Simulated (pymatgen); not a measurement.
# SrBiO₃ seen with X-rays and with neutrons

SrBiO₃ in the monoclinic space group P2₁/c; a = 5.948 Å, b = 6.095 Å, c = 10.357 Å and β = 125.0°. The two patterns below are simulations from the same structure, for X-rays of 0.6199 Å and neutrons of 2.52 Å (without magnetic scattering). The axis Q = 4π sin θ/λ doesn’t depend on the wavelength, so lines of the same planes stand at the same place.

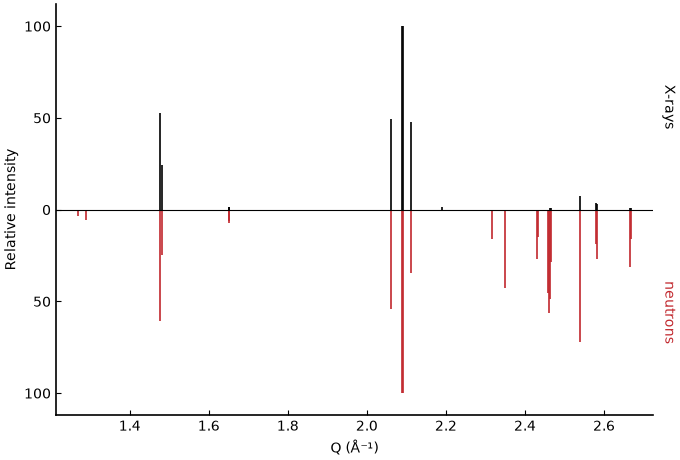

(111), at d = 3.006 Å, is the strongest line with both in the range shown. (022) goes from 8 % with X-rays to 72 % with neutrons. X-rays scatter from electrons, so Bi with 83 of them outweighs O with 8, and the atoms' scattering falls off towards high Q. Neutrons scatter from nuclei, without such a fall-off, and with scattering lengths that have nothing to do with the number of electrons: 8.5 fm for Bi, 7.0 fm for Sr and 5.8 fm for O. The X-ray pattern was computed with B factors of 0.3 to 0.5 Å², the neutron pattern with B factors of 0.2 to 0.3 Å². Both patterns are scaled to their strongest line in the range shown; lines under about 1 % are missing.

Measured cost of the runs behind these results (pymatgen, SrBiO3), all on 1 thread of Intel Xeon 6975P-C (Granite Rapids), shared host:

| run | wall time |
| --- | --- |
| X-ray powder pattern | 1.3 s |
| neutron powder pattern | 1.4 s |
